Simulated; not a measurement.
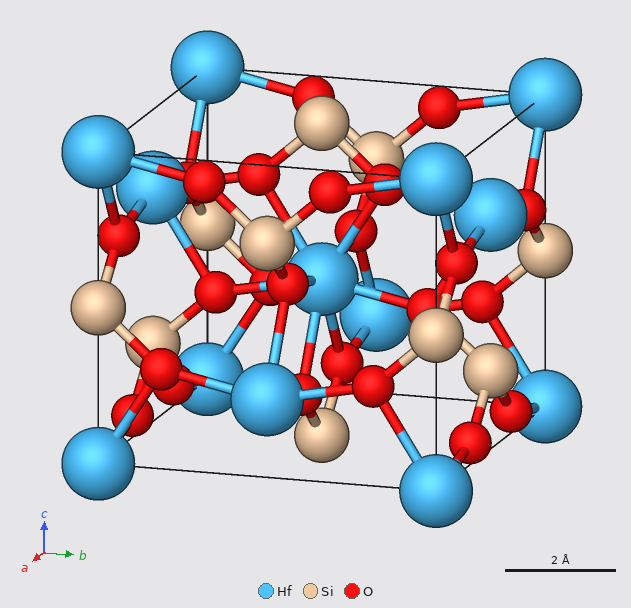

Shown here is a ball-and-stick view of the crystal, taken slightly off an axis. The conventional unit cell is drawn as a box.

The box has a = 6.48 Å, b = 6.48 Å, c = 5.88 Å, α = 90.00°, β = 90.00°, γ = 90.00°.

The composition is HfSiO₄.

### Which Bravais lattice does it have?

Body-centred tetragonal.

### What are the neighbours of O?

Each O has two Hf and one Si (about 2.1 to 2.2 Å to Hf, 1.6 Å to Si).

### What is the coordination of Hf?

Eight O at about 2.1 to 2.2 Å. Not all metal-metal contacts are counted.

### Describe the connectivity.

The bonds build a three-dimensional framework.

Source of the structure: a structure as deposited in the Crystallography Open Database. The cell was then strained or its atoms displaced on purpose. The atoms were relaxed in a fixed cell with DFT, PBE, plane-wave PAW, scalar-relativistic, frozen cores.

At this level of theory the cell isn't at rest (compressed, at 18 GPa), so its distances can differ from those at equilibrium, the more so the softer the solid.

Time and hardware: the run behind this (12 atoms in its input) took 8.6 s (wall time) on 4 threads of AMD EPYC 9R14 (Zen 4), with a peak memory of 0.74 GiB. Command: `dft run input.yaml --threads 4 --pin off --max-ram 8192MiB --backend cpu --events-out ev --progress --plain --runs-dir out`. The host was shared, and the program was a development build.
